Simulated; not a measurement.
# The band structure of InSe

A single layer of InSe with a hexagonal cell, 5.4 Å from its lowest to its highest nuclei; a = 4.084 Å in the plane. The plot shows bands taken from a PBE calculation with spin–orbit coupling by the program (a plane-wave cutoff of 420 eV and 12 × 12 × 1 k-points). Dots are the computed points. Zero is the top of the valence band.

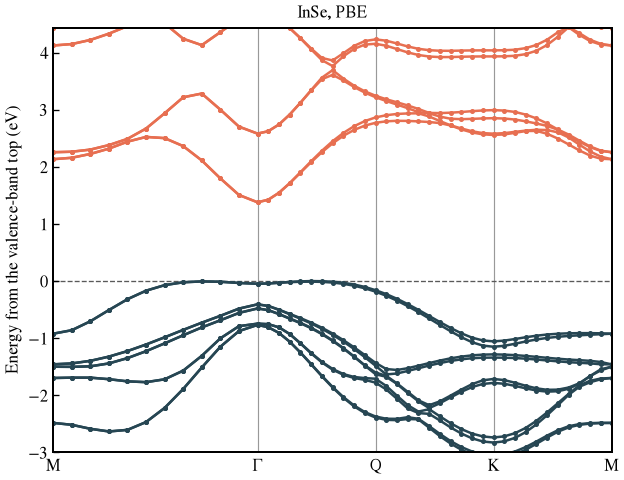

On the lines shown, the highest filled state is between Γ and Q (about 45 % of the way from Γ), the lowest empty one at Γ. That makes an indirect gap of 1.38 eV. Vertical transitions start at 1.43 eV, at Γ. Another maximum, between Γ and M (about 27 % of the way from Γ), lies only 6 meV lower. Gaps from PBE tend to fall short of measured ones, often by a third or more.

The run (SCF, fields at the nuclei and bands, PBE, spin-orbit, InSe, 4 atoms, k-mesh 12×12×1, cutoff 420 eV) took 1.9 min on 4 threads of Arm Neoverse V2, shared host.
